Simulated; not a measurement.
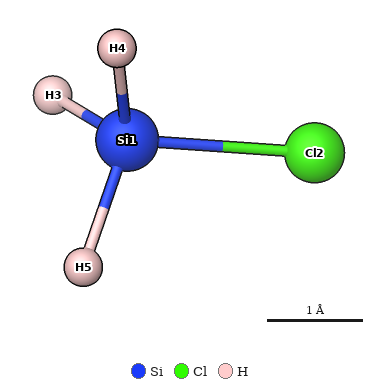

*The structure (ball-and-stick view, seen at a tilt; atoms are numbered from 1 in the order of the input).*

**Single-point calculation, with input and output: SiH$_{3}$Cl**

SiH$_{3}$Cl, computed with RKS PBE0-D4/def2-TZVPPD.

The geometry comes from this level: PBE0-D4/def2-TZVP.

The input:
```yaml
crystal:
  periodic: [false, false, false]
  atoms:
    - {symbol: Si, position_ang: [-0.053501, 0.148684, -1.560025]}
    - {symbol: Cl, position_ang: [-1.011524, -1.559578, -0.943245]}
    - {symbol: H, position_ang: [1.399074, -0.015922, -1.324645]}
    - {symbol: H, position_ang: [-0.577446, 1.290543, -0.776368]}
    - {symbol: H, position_ang: [-0.323853, 0.345068, -3.002559]}
basis:
  gaussian: {orbitals: "def2-TZVPPD.json"}
hamiltonian: {xc: pbe0, dispersion: d4}
output: {orbitals: {seedname: orbitals}}
```

Hardware: 4 threads of Arm Neoverse V1, 23 GiB of memory available, shared host.

Launch command:
```bash
dft run in.yaml --threads 4 --pin off --events-out ev --progress --plain --max-ram 9574MiB
```

Output:
```
Functional definition: PBE0
  name "PBE0"
  cite "Adamo & Barone, J. Chem. Phys. 110, 6158 (1999) doi:10.1063/1.478522"
  cite "Perdew, Burke & Ernzerhof, Phys. Rev. Lett. 77, 3865 (1996) doi:10.1103/PhysRevLett.77.3865"
  parent pbe
  parameter a = 0.25
  parameter kappa = 0.804
  parameter beta = 0.06672455060314922
  exchange = (1 - a)*pbe_x(kappa = kappa, mu = beta*pi^2/3) + a*exact_x
  correlation = pbe_c(beta = beta)
833 factors; their error is unknown
mean field evaluation 1: about -20443.0152 eV, gradient 1.1e1 eV
mean field evaluation 2: about -20443.2346 eV, gradient 6.9e0 eV
mean field evaluation 4: about -20443.3184 eV, gradient 1.9e-1 eV
mean field evaluation 8: about -20443.3692 eV, gradient 2.7e-2 eV
mean field -20443.36923742 eV, -751.2799624620 hartree, gradient 4.3e-5 eV, S^2 0.000000; 0 other end points of the search recorded, 0 dependent functions left out
reference -20443.36927545 eV, -751.2799638595 hartree; 17, 17 occupied and 133, 133 virtual orbitals, 833 factors
Total energy: -20443.43159391 eV, -751.2822540205 hartree
```

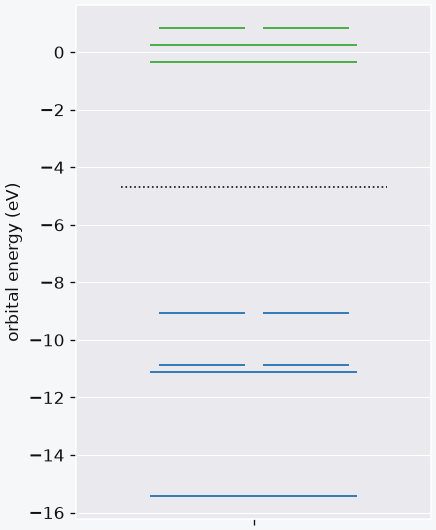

*Orbital energies near the frontier; the dotted line parts filled from empty levels, and levels within 0.02 eV of each other stand side by side.*

Highest filled −9.06 eV, lowest empty −0.33 eV, 8.73 eV apart.

Key numbers:

| quantity | value |
| --- | --- |
| outcome | converged |
| total energy | −20443.4316 eV |
| mean-field energy | −20443.3693 eV |
| dispersion energy | −0.0623 eV |
| SCF solution under orbital rotations | stable |
| HOMO | −9.06 eV |
| LUMO | −0.33 eV |
| wall time | 1 s (CPU time 3.2 s) |
| peak memory | 0.48 GiB |
